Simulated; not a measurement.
**Single-point calculation of ScTiAl4**

The run: single-point calculation of ScTiAl4 (12 atoms in the cell). Method and program: DFT, PBE, plane waves, PAW, no spin polarisation.

The structure derives from an entry of the Crystallography Open Database. Figures and captions count atoms from 1; the log counts them from 0 in places.

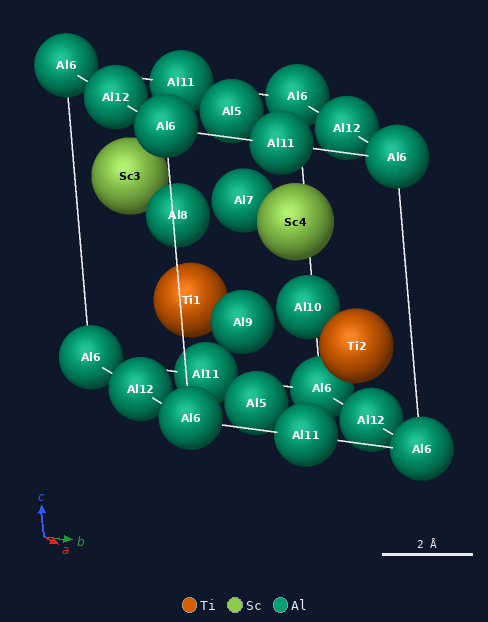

*The input geometry (spheres-only view of the cell of the calculation, seen slightly off an axis; atoms are numbered from 1 in the order of the input).*

## Key numbers

```json
{"quantity": "outcome", "value": "converged"}
{"quantity": "space group (tolerance 0.01 Å)", "value": "Amm2 (38)"}
{"quantity": "electrons treated", "value": "70"}
{"quantity": "free energy", "value": "−13576.0436 eV"}
{"quantity": "Fermi energy", "value": "9.489 eV"}
{"quantity": "gap on the k-point mesh", "value": "none (metallic)"}
{"quantity": "pressure", "value": "0.01 GPa"}
{"quantity": "largest force (length of the vector)", "value": "0.001 eV/Å"}
{"quantity": "hardware", "value": "2 threads of Intel Xeon @ 2.50GHz (Skylake/Cascade Lake), 189 GiB of memory available, shared host"}
{"quantity": "wall time", "value": "51 s (CPU time 1.7 min)"}
{"quantity": "peak memory", "value": "0.8 GiB"}
```

## Notes

Settings chosen away from the usual ones: scf.convergence.dr2_threshold set to 1e-06; basis.ecutwfc removed. The program warns: the SCF threshold is loose for the printed forces; the SCF threshold is looser than advised for the printed stress.

## Input
```yaml
crystal:
  lattice:
    - [4.0362053299, -0.0006122456, -4.0916977185]
    - [4.0362053299, -0.0006122456, 4.0916977185]
    - [-2.0171617451, -6.2019635144, 0.0]
  atoms:
    - { symbol: Ti, position: [0.3271124744, 0.3271124744, 0.3085132746] }
    - { symbol: Ti, position: [0.8271124744, 0.8271124744, 0.3085132746] }
    - { symbol: Sc, position: [0.1711299548, 0.1711299548, 0.6844776939] }
    - { symbol: Sc, position: [0.6711299548, 0.6711299548, 0.6844776939] }
    - { symbol: Al, position: [0.5027058462, 0.5027058462, 0.0108375588] }
    - { symbol: Al, position: [0.0027058462, 0.0027058462, 0.0108375588] }
    - { symbol: Al, position: [0.1627444765, 0.6627444765, 0.6509726857] }
    - { symbol: Al, position: [0.6627444765, 0.1627444765, 0.6509726857] }
    - { symbol: Al, position: [0.8349415983, 0.3349415983, 0.3397692233] }
    - { symbol: Al, position: [0.3349415983, 0.8349415983, 0.3397692233] }
    - { symbol: Al, position: [1.0013656498, 0.5013656498, 0.0054295637] }
    - { symbol: Al, position: [0.5013656498, 0.0013656498, 0.0054295637] }
kpoints:
  mp_grid: { grid: [6, 6, 6] }
hamiltonian:
  xc: pbe
scf:
  occupations: { method: gaussian, width: 0.1 }
  convergence: { dr2_threshold: 1.0e-06 }
output:
  forces: true
  eigenvalues: true
  stress: true
```

Launched with:
```bash
dft run input.yaml --threads 2 --pin off --max-ram 5120MiB --backend cpu --events-out ev --progress --plain --runs-dir out
```

## What the program printed
```
Warning: scf.convergence.dr2_threshold = 1e-6 eV is looser than this run's default, which is 1e-7 eV or tighter. The error in the forces grows as the threshold's square root, so leave the key out unless less accurate forces are enough
Warning: output.stress: scf.convergence.dr2_threshold = 1e-6 eV is looser than the 1.2e-9 eV advised for a printed stress (1e-10 eV for each atom of the cell: 12). What an SCF threshold leaves in a stress goes as its square root, and in the free energy as the threshold itself, and one threshold admits the most on a small cell: of the crystals measured, under no hybrid functional and no lock of the moments, on runs that ended without the residual-converged pass, on stresses that held no estimate of that error, the worst erred by over 100 MPa in a component at 1e-7 eV an atom and by under 5 at 1e-10. Set scf.convergence.dr2_threshold to 1.2e-9 eV or tighter. The threshold is an SCF's pass mark: one that does not reach it within its budget of iterations ends unconverged, or closes short of it on a stop that the run arms, and scf.convergence.dr2_threshold's page says what that costs each kind of run
Engine: dft, x86_64-unknown-linux-gnu
Pseudopotentials: kind: paw
Pseudopotential: Ti, paw, valence charge 12, recommended cutoff 420 eV (normal), Ti.paw
Pseudopotential: Sc, paw, valence charge 11, recommended cutoff 420 eV (normal), Sc.paw
Pseudopotential: Al, paw, valence charge 3, recommended cutoff 420 eV (normal), Al.paw
Functional definition: PBE
  parameter kappa = 0.804
  parameter beta = 0.06672455060314922
  exchange = pbe_x(kappa = kappa, mu = beta*pi^2/3)
  correlation = pbe_c(beta = beta)
Crystal: 12 atoms, lattice volume = 204.860 Å³
Basis set: ecut = 420 eV, 3995 PW (Γ), exchange–correlation on 80×80×90 points (8 copies of the dense FFT grid, shifted against one another)
Bands: 47, of which v1, the nominal top of the filled ones, is band 35 counted from 1 (34 counted from 0)
Symmetry: 4 space group operations
Space group: Pm (ITA 6), of the structure as read, at distance tolerance 5.9e-5 Å
k-points: 68 of 216 (time reversal used)
Non-local potential: Ti, projectors of the file, l = 0: 3, l = 1: 2, l = 2: 3, l = 3: 1
Non-local potential: Sc, projectors of the file, l = 0: 3, l = 1: 2, l = 2: 3, l = 3: 1
Non-local potential: Al, projectors of the file, l = 0: 2, l = 1: 2, l = 2: 1
PAW form: soft (Blöchl's): semilocal exchange-correlation on the pseudo side does not see the compensation charge
PAW one-centre angular grid: Ti, 590 points (default); XC on 64 Gauss nodes
PAW one-centre angular grid: Sc, 590 points (default); XC on 64 Gauss nodes
PAW one-centre angular grid: Al, 110 points (default); XC on 64 Gauss nodes
Initial density: superposition of atomic densities (neutral atoms: chi_scale 0, normalization atom), corrected by the library's trained network
Initial wavefunctions: pseudopotential atomic-orbital guess
Functional: x = pbe(κ = 0.804, μ = 0.2195149727645171), c = pbe(β = 0.06672455060314922)
SCF iter   1: F=—  HF=-13576.044713 eV  |F-HF|=—  |Δ(HF+E_count)|=         —  Δρ=2.89e-3  dr2=2.50e-2  ethr=1.77e-3  ⟨swp⟩=7.0  Hψ=14846  notcnv=0  defer=1
preconditioner: auto → Kerker (q_TF=auto, 2.281 Å⁻¹)  [metal: Δε(μ)=0.009 eV  Ē_g=4.814 eV  σ=0.100 eV  W_gap=0.05  n_scr=42 (ndim 8)  ℏωp=16.0 eV  f_vac=0.000  D(μ)=6.78/eV (n_scr^D=46)]
SCF iter   2: F=—  HF=-13576.044140 eV  |F-HF|=—  |Δ(HF+E_count)|=   5.73e-4  Δρ=1.62e-3  dr2=7.46e-3  ethr=3.56e-5  ⟨swp⟩=1.3  Hψ=3769  notcnv=0
SCF iter   3: F=—  HF=-13576.043910 eV  |F-HF|=—  |Δ(HF+E_count)|=   2.30e-4  Δρ=3.42e-4  dr2=4.16e-4  ethr=1.07e-5  ⟨swp⟩=2.0  Hψ=3519  notcnv=0
SCF iter   4: F=—  HF=-13576.043612 eV  |F-HF|=—  |Δ(HF+E_count)|=   2.99e-4  Δρ=1.10e-4  dr2=4.65e-5  ethr=5.94e-7  ⟨swp⟩=2.0  Hψ=3488  notcnv=0
iter 5 did not close the SCF: its close was put off for the readings that it lacked (scf_convergence_deferred on its scf_iter line)
SCF iter   5: F=-13576.043606 eV  HF=-13576.043606 eV  |F-HF|=4.28e-7  |Δ(HF+E_count)|=   5.62e-6  Δρ=2.13e-5  dr2=7.51e-7  ethr=6.65e-8  ⟨swp⟩=2.0  Hψ=3920  notcnv=0
SCF iter   6: F=-13576.043606 eV  HF=-13576.043606 eV  |F-HF|=9.58e-8  |Δ(HF+E_count)|=   1.89e-7  Δρ=8.06e-6  dr2=1.57e-7  ethr=1.07e-9  ⟨swp⟩=7.8  Hψ=14026  notcnv=0
SCF 1 converged in 6 iterations: F = -13576.043606 eV  dr2 = 1.57e-7
  greatest PAW one-centre occupation: 0.999 electrons in one spin orbital (limit 2), on the Ti atom at site 1 (counted from 0), in its partial waves of l = 0
SCF converged after 6 iterations
Free energy (F): -13576.043606 eV
Harris-Foulkes:  -13576.043606 eV  (|F-HF|=9.58e-8)
Internal energy: -13576.009439 eV  (E = F + TS)
E sigma→0 (E₀):  -13576.026523 eV
Entropy (-TS):   -0.034166 eV (-2.847 meV/atom)
Fermi energy:    9.488741 eV
--- Per-component energies (eV) ---
  E_band       = -611.402872
  E_kinetic    = 1255.500141
  E_local      = -4389.162480  (includes V_loc(G=0)·N_el)
  E_nonlocal   = 267.868537
  E_hartree    = 1799.417322
  E_xc         = -724.446119
  E_vxc        = -737.881670  (∫ρ·V_xc dr)
  E_paw        = -7747.690447  (= ΣΔE_a)
  E_vpaw       = -606.587979  (= ΣTr[D̂ρ^β])
  E_aug_tail   = 0.000247  (compensation charges beyond the density's cutoff)
  E_ewald      = -4037.496641
  E_smearing   = -0.034166  (= −TS)
  E_closure    = 0.000000  (closes the sum)
  Σ components = -13576.043606   (vs F -13576.043606, Δ=0.00e0)
--- Forces (eV/Å), atoms counted from 1 ---
  atom   1  Ti     0.00006257    -0.00126241     0.00000000
  atom   2  Ti     0.00006257    -0.00126241     0.00000000
  atom   3  Sc    -0.00014605    -0.00011428    -0.00000000
  atom   4  Sc    -0.00014605    -0.00011428    -0.00000000
  atom   5  Al    -0.00000579     0.00092394    -0.00000000
  atom   6  Al    -0.00000579     0.00092394    -0.00000000
  atom   7  Al     0.00004508     0.00073001     0.00000000
  atom   8  Al     0.00004508     0.00073001     0.00000000
  atom   9  Al     0.00000797     0.00110032     0.00000000
  atom  10  Al     0.00000797     0.00110032     0.00000000
  atom  11  Al     0.00003582    -0.00138226    -0.00000000
  atom  12  Al     0.00003582    -0.00138226    -0.00000000
  max |Σ_I F_I| component: 9.36e-6 eV/Å
--- Stress (GPa, compression-positive) ---
        0.016454      -0.000276       0.000000
       -0.000277      -0.007134       0.000000
        0.000000       0.000000       0.006808
  P = ⅓ Tr σ = 0.0054 GPa (0.054 kbar)
--- Band table (eV; the first three rows and the last of 68) ---
  k-point 0: bands = ["-47.3046", "-47.3036", "-39.3315", "-39.3290", "-23.6619", "-23.6513", "-23.6001", "-23.5874", "-23.5242", "-23.5219", "-18.0705", "-18.0446", "-18.0298", "-18.0241", "-18.0229", "-17.9957", "-0.0857", "3.4551", "3.7445", "3.8803", "4.1080", "4.4123", "4.8217", "5.6067", "6.1912", "7.2746", "7.4358", "7.8348", "7.9919", "8.0318", "8.2074", "8.2577", "8.5952", "9.0153", "9.1934", "9.2747", "9.2755", "10.0222", "10.4855", "10.5547", "10.6564", "10.8560", "10.9396", "11.0944", "11.3749", "11.8590", "12.3224"]
  k-point 1: bands = ["-47.3046", "-47.3036", "-39.3316", "-39.3290", "-23.6619", "-23.6513", "-23.6001", "-23.5874", "-23.5241", "-23.5219", "-18.0705", "-18.0446", "-18.0300", "-18.0241", "-18.0230", "-17.9956", "0.0141", "2.7636", "3.4388", "4.2339", "4.4084", "4.6218", "4.9728", "5.6351", "6.4877", "7.1110", "7.4059", "7.5953", "7.8038", "7.9630", "8.2363", "8.3359", "9.0288", "9.0831", "9.1718", "9.1776", "9.1784", "10.0030", "10.5996", "10.6590", "10.6749", "10.8564", "10.8674", "10.9859", "11.4079", "11.8686", "12.3198"]
  k-point 2: bands = ["-47.3046", "-47.3036", "-39.3316", "-39.3290", "-23.6619", "-23.6513", "-23.6001", "-23.5874", "-23.5240", "-23.5218", "-18.0705", "-18.0446", "-18.0305", "-18.0239", "-18.0231", "-17.9956", "0.2864", "1.9090", "3.4391", "4.2351", "4.4085", "4.6197", "5.6354", "6.1285", "6.4868", "7.1102", "7.3519", "7.5970", "7.7460", "7.9090", "8.3360", "8.3568", "8.6365", "9.0558", "9.0832", "9.1495", "9.1733", "9.9670", "10.6591", "10.8525", "10.8564", "10.9381", "10.9845", "11.1110", "11.4721", "11.8256", "11.8687"]
  k-point 67: bands = ["-47.3041", "-47.3040", "-39.3303", "-39.3302", "-23.6636", "-23.6503", "-23.6016", "-23.5865", "-23.5230", "-23.5227", "-18.0751", "-18.0419", "-18.0276", "-18.0273", "-18.0268", "-17.9933", "2.0823", "2.2075", "2.6724", "2.8723", "3.0711", "4.3437", "4.5697", "5.0225", "7.1374", "7.6439", "7.7475", "7.7516", "7.7617", "8.0533", "8.5883", "8.8646", "8.9116", "9.4948", "9.9592", "10.2709", "10.5514", "10.6857", "10.8248", "11.0021", "11.0296", "11.0850", "11.3621", "11.4485", "11.7458", "12.0262", "12.0331"]
```
